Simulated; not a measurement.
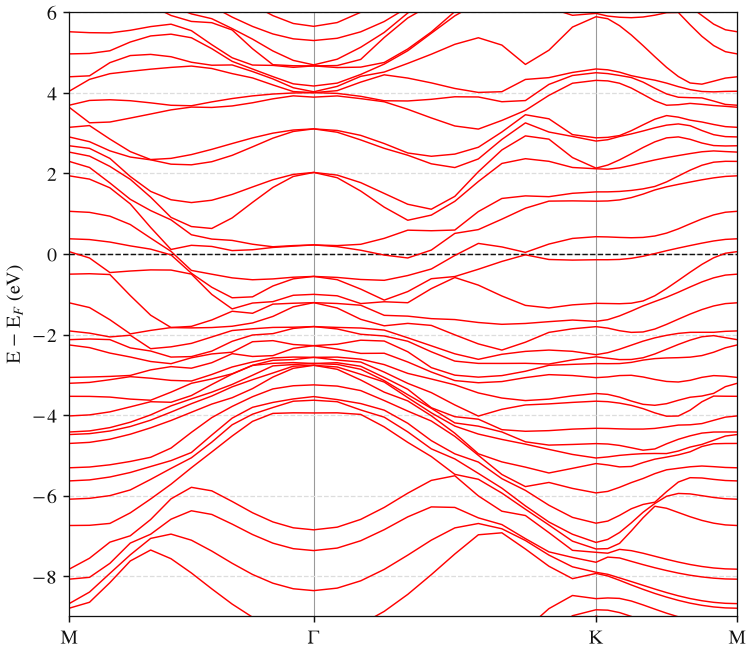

Band structure. Energies are counted from the Fermi level.

The input:

```
crystal:
  lattice:
    - [2.9098657161, 0.0, 0.0]
    - [-1.454932858, 2.5200176317, 0.0]
    - [0.0, 0.0, 28.4763211752]
  atoms:
    - { symbol: Re, position: [0.3333333333, 0.6666666667, 0.2662620195] }
    - { symbol: B, position: [0.6666666667, 0.3333333333, 0.315750944] }
    - { symbol: B, position: [0.3333333333, 0.6666666667, 0.3411729196] }
    - { symbol: Re, position: [0.6666666667, 0.3333333333, 0.394626751] }
    - { symbol: B, position: [0.3333333333, 0.6666666667, 0.4483057918] }
    - { symbol: B, position: [0.6666666667, 0.3333333333, 0.4737786818] }
    - { symbol: Re, position: [0.3333333333, 0.6666666667, 0.526287147] }
    - { symbol: B, position: [0.6666666667, 0.3333333333, 0.5801929867] }
    - { symbol: B, position: [0.3333333333, 0.6666666667, 0.6047131571] }
    - { symbol: Re, position: [0.6666666667, 0.3333333333, 0.6579538764] }
    - { symbol: B, position: [0.3333333333, 0.6666666667, 0.7154091889] }
    - { symbol: B, position: [0.6666666667, 0.3333333333, 0.7319610561] }
basis:
  ecutwfc: 420
kpoints:
  mp_grid: { grid: [12, 12, 1] }
  band_path:
    path:
      - [0.5, 0, 0]
      - [0, 0, 0]
      - [0.3333333333333, 0.3333333333333, 0]
      - [0.5, 0, 0]
    npoints: 12
hamiltonian:
  xc: pbe
scf:
  occupations: { method: gaussian, width: 0.1 }
  n_extra_bands: 30
output:
  forces: true
  eigenvalues: true
  populations: true
  fatbands: true
  write_density: true
  write_potential: true
  elf: true
  volumetric_format: npy
efield:
  axis: 3
  dipole_correction: true
  ramp_width: 0.04
```

Command:
```bash
dft run input.yaml --threads 2 --pin off --max-ram 5632MiB --backend cpu --events-out ev --progress --plain --runs-dir out
```

Metal, semiconductor or insulator?

A metal: bands cross the Fermi level along this path.

Which levels at Γ lie nearest to the Fermi level?

At Γ the nearest levels lie 0.56 eV below and 0.23 eV above the Fermi level.

On which lines of the path do bands cross the Fermi level?

Bands cross the Fermi level on every line of the path.

Spin-orbit coupling is left out, which matters for Re.

Run time: the PBE single point behind this (12 atoms in its input) needed 64 s of wall time on 2 threads of Arm Neoverse V2, with a peak memory of 0.72 GiB. The host was shared, so the time is rough. The program was a development build.
